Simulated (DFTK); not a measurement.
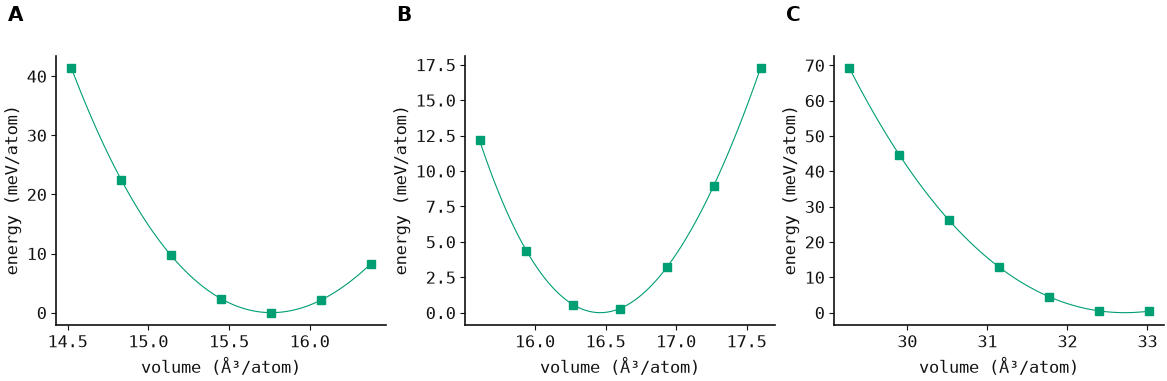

Each panel shows the energy against volume for one of these solids: Al, Fm-3m (No. 225); Te, R-3m (No. 166); TiGa, P4/mmm (No. 123).

Calculation (DFTK 0.8.2): plane-wave DFT, no spin polarisation; energies at scaled volumes of the given cell, shape and fractions fixed, counted from the fit's minimum, third-order Birch-Murnaghan fit. Level: PBE.

### Match the panels to the solids.

A is TiGa (energy from 0.00 meV/atom to 41.38 meV/atom, V0 15.76 Å³/atom, B0 118 GPa); B is Al (energy from 0.29 meV/atom to 17.27 meV/atom, V0 16.46 Å³/atom, B0 79.6 GPa); C is Te (energy from 0.41 meV/atom to 69.21 meV/atom, V0 32.72 Å³/atom, B0 50.1 GPa).

For Te, limits of the calculation: shape and atomic fractions are frozen while scaling, which makes layered, chain and framework solids too stiff.

For TiGa, limits of the calculation: shape and atomic fractions are frozen while scaling, which makes layered, chain and framework solids too stiff.

Time and hardware: 3 timed runs behind this (PBE equation of state) took 2.5 to 17 min of wall time each, on one thread of Intel Xeon Platinum 8375C (Ice Lake) or Intel Xeon Platinum 8488C (Sapphire Rapids). Launch command: `julia --threads=1 run.jl`. The hosts were shared with other jobs, which can slow a run.
